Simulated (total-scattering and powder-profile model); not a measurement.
# Telling Cu₂O and CuO apart in a mixed powder

Simulated scans for Mo Kα₁ and Kα₂ radiation of powders mixed from Cu₂O (Pn3̄m) and CuO (Cc). The ticks mark the lines of each phase that reach 3 % of its strongest.

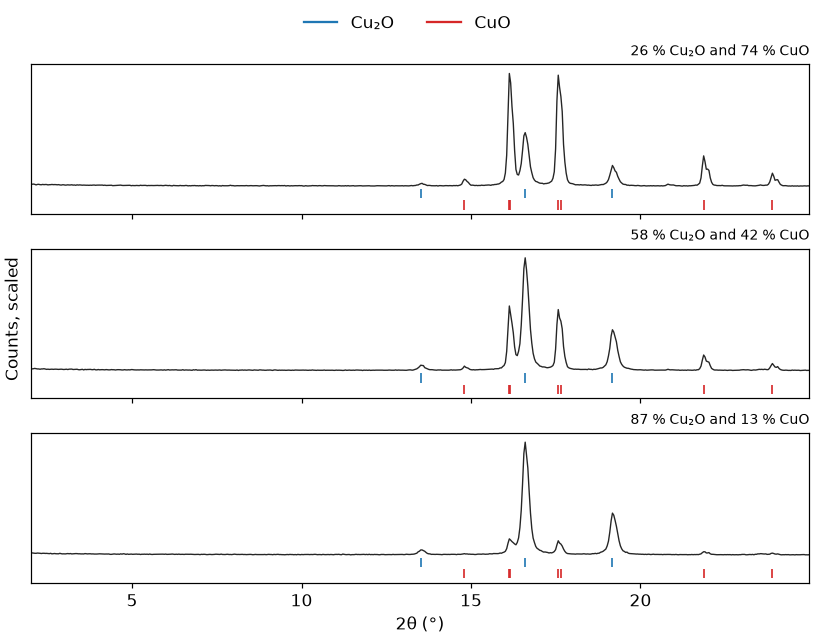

With 13 % by weight, CuO shows itself at 17.6° by (111), which reaches 12 % of the highest peak. With 26 % by weight, Cu₂O shows itself at 16.6° by (111), which reaches 47 % of the highest peak. Equal weights don't give equal lines: heights depend on what each structure scatters, on how many lines share it, and on how wide the lines are.
